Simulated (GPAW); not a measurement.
# The Br K edge of AgBr beside the emission into the same level

AgBr in the cubic space group Fm3̄m, with a = 5.740 Å. The nearest neighbours of the Br atom in question are six Ag at 2.87 Å. GPAW gave the spectrum, with PBE and dipole transitions into the empty bands. The core level stays filled, so the final states are those of the ground state. The lines are broadened by a Gaussian of 2.52 eV full width that widens to 3.5 eV at 25 eV.

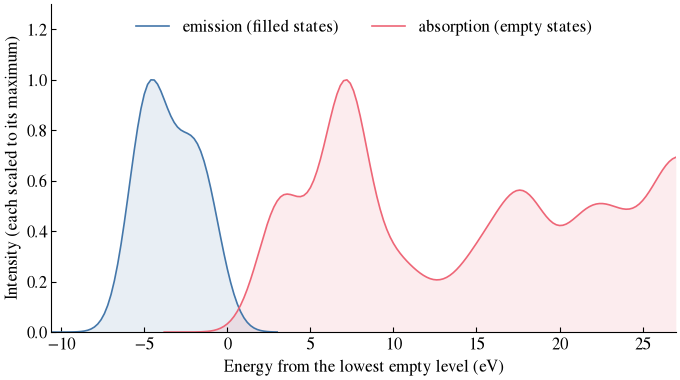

The emission is strongest 4.5 eV below the lowest empty level, the absorption 7.1 eV above it. Between them lies the band gap, 0.7 eV on the mesh used (too small, as usual with PBE). Both parts show the p character at the Br atom: emission that of the filled bands, absorption that of the empty ones. Such bands belong to the neighbours as well. The missing core hole would change the absorption, in the first few eV most of all.

Unless a measurement is named, the values are calculated.

Measured cost of the runs behind these results (GPAW, PBE, AgBr, 2 atoms, k-mesh 8×8×8, cutoff 430 eV), all on 4 MPI ranks of Arm Neoverse V2, shared host:

| run | spectrum's k-mesh | empty bands | wall time |
| --- | --- | --- | --- |
| SCF | – | – | 3.9 s |
| core-level spectrum | 6×6×6 | 31 | 12 s |
